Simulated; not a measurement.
# AlBH+ (singlet): inputs that go wrong

1 input is run for AlBH+ (singlet) as typed; the log has to tell whether the result can be used and what must change.

Method: the settings change from run to run; program: unnamed code, Gaussian basis.

21 further runs of the same task are left out: 4 for a known fault of the program, 6 that didn't finish, 11 set aside as unsound or not needed. Runs told in other sessions of the task aren't counted.

### 1 The system

The geometry is a PBE0/def2-TZVP stationary point (not a proven minimum) of the parent state, kept for this charge and spin.

3 atoms, charge 1, spin multiplicity 1.

Atoms are counted from 1 here; the program's logs count them from 0.

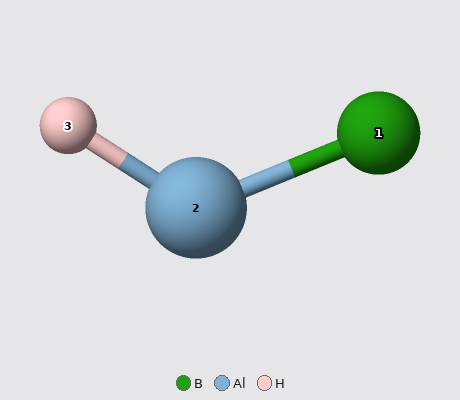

The structure; boron green, aluminium light blue, hydrogen pink; atoms are numbered from 1 in the order of the file.

As a file:

```
B     0.0000   -0.1388    1.5159
Al    0.0000    0.0968   -0.5473
H     0.0000   -1.1027   -1.6081
```

### 2 Try 1

in.yaml reads:

```yaml
crystal:
  periodic: [false, false, false]
  atoms:
    - {symbol: B, position_ang: [0.000000, -0.073452, 0.802226]}
    - {symbol: Al, position_ang: [0.000000, 0.051230, -0.289645]}
    - {symbol: H, position_ang: [0.000000, -0.583530, -0.851031]}
basis:
  gaussian: {orbitals: def2-mTZVP}
total_charge: 1
magnetization: {spin_polarized: false}
hamiltonian: {xc: {name: PBE0}}
correlation: {method: ccsdt_q, electrons: valence}
```

Command:

```bash
$ dft run in.yaml --threads 1 --pin off --events-out ev --progress --plain --max-ram 2393MiB
```

Output:

```text
Functional definition: PBE0
  name "PBE0"
  cite "Adamo & Barone, J. Chem. Phys. 110, 6158 (1999) doi:10.1063/1.478522"
  cite "Perdew, Burke & Ernzerhof, Phys. Rev. Lett. 77, 3865 (1996) doi:10.1103/PhysRevLett.77.3865"
  parent pbe
  parameter a = 0.25
  parameter kappa = 0.804
  parameter beta = 0.06672455060314922
  exchange = (1 - a)*pbe_x(kappa = kappa, mu = beta*pi^2/3) + a*exact_x
  correlation = pbe_c(beta = beta)
687 factors; integrals over basis functions are off by at most 2.4e-7 eV
mean field evaluation 1: about -7234.7927 eV, gradient 3.3e1 eV
mean field evaluation 2: about -7234.7913 eV, gradient 3.3e1 eV
mean field evaluation 4: about -7237.8759 eV, gradient 2.7e0 eV
mean field evaluation 8: about -7237.9028 eV, gradient 4.2e-2 eV
mean field evaluation 16: about -7237.5360 eV, gradient 5.6e0 eV
mean field -7237.90279558 eV, -265.9880217107 hartree, gradient 5.8e-6 eV, S^2 0.000000; 2 other end points of the search recorded, 0 dependent functions left out; unrestricted orbitals would lower it
mean field evaluation 32: about -7224.8221 eV, gradient 1.6e0 eV
unrestricted determinant -7225.03525154 eV, -265.5151481893 hartree, S^2 1.0114
6 core orbitals not correlated: weight in the atoms' cores, before any rotation towards them, 0.998 or more for the frozen orbitals, at most 0.000 for the correlated occupied ones
reference -7223.32808593 eV, -265.4524110103 hartree; 3, 3 occupied and 35, 35 virtual orbitals, 687 factors
second order -2.78296723 eV of doubles, -0.12942085 eV of singles
cycle   1  -3.38857562 eV  change   -4.8e-1 eV  update   7.5e-2
cycle   2  -3.73142457 eV  change   -3.4e-1 eV  update   4.3e-2
cycle   3  -3.87452067 eV  change   -1.4e-1 eV  update   2.5e-2
cycle   4  -3.88047861 eV  change   -6.0e-3 eV  update   1.3e-2
cycle   5  -3.89451876 eV  change   -1.4e-2 eV  update   7.5e-3
cycle   6  -3.89638574 eV  change   -1.9e-3 eV  update   6.3e-3
cycle   7  -3.89746596 eV  change   -1.1e-3 eV  update   5.4e-3
cycle   8  -3.90335447 eV  change   -5.9e-3 eV  update   4.8e-3
cycle   9  -3.91022934 eV  change   -6.9e-3 eV  update   4.3e-3
cycle  10  -3.91423884 eV  change   -4.0e-3 eV  update   3.3e-3
cycle  11  -3.92234782 eV  change   -8.1e-3 eV  update   2.2e-3
cycle  12  -3.92515487 eV  change   -2.8e-3 eV  update   1.3e-3
cycle  13  -3.92578594 eV  change   -6.3e-4 eV  update   6.2e-4
cycle  14  -3.92535240 eV  change    4.3e-4 eV  update   3.4e-4
cycle  15  -3.92533074 eV  change    2.2e-5 eV  update   1.4e-4
cycle  16  -3.92543148 eV  change   -1.0e-4 eV  update   7.8e-5
cycle  17  -3.92544833 eV  change   -1.7e-5 eV  update   3.4e-5
cycle  18  -3.92544107 eV  change    7.3e-6 eV  update   2.0e-5
cycle  19  -3.92542910 eV  change    1.2e-5 eV  update   1.2e-5
cycle  20  -3.92541928 eV  change    9.8e-6 eV  update   7.3e-6
cycle  21  -3.92542056 eV  change   -1.3e-6 eV  update   4.0e-6
cycle  22  -3.92542376 eV  change   -3.2e-6 eV  update   2.2e-6
cycle  23  -3.92542413 eV  change   -3.7e-7 eV  update   9.9e-7
cycle  24  -3.92542424 eV  change   -1.2e-7 eV  update   4.6e-7
cycle  25  -3.92542410 eV  change    1.4e-7 eV  update   3.3e-7
cycle  26  -3.92542407 eV  change    3.2e-8 eV  update   2.4e-7
cycle  27  -3.92542425 eV  change   -1.8e-7 eV  update   1.9e-7
cycle  28  -3.92542421 eV  change    3.6e-8 eV  update   1.8e-7
cycle   1  -3.92542405 eV  update   2.3e-7
cycle   2  -3.92542394 eV  change    1.0e-7 eV  update   2.0e-7
cycle   3  -3.92542361 eV  change    3.4e-7 eV  update   1.8e-7
cycle   4  -3.92542328 eV  change    3.2e-7 eV  update   1.5e-7
cycle   5  -3.92542297 eV  change    3.2e-7 eV  update   1.2e-7
perturbative correction -0.01877951 eV, -0.0006901343 hartree
Total energy: -7227.27228841 eV, -265.5973577778 hartree
```

Wall time 8 s (1 thread of Arm Neoverse V1, shared host).

Diagnosis: The run converged, which proves nothing about the input. The coordinates are scaled by the bohr-ångström factor. The shortest distance is 0.85 Å, against 1.60 Å in the geometry of step 1. Its energy belongs to another geometry. To mend it, restore the coordinates in ångström.

### 3 Summary

```csv
try,level,ended,cause,time
1,CCSDT(Q)/def2-mTZVP,converged,the coordinates are scaled by the bohr-ångström factor,8 s
```

1 converged. The input that converges on a wrong geometry or spin is the dangerous one: no error points at it, so geometry and ⟨S²⟩ have to be checked.
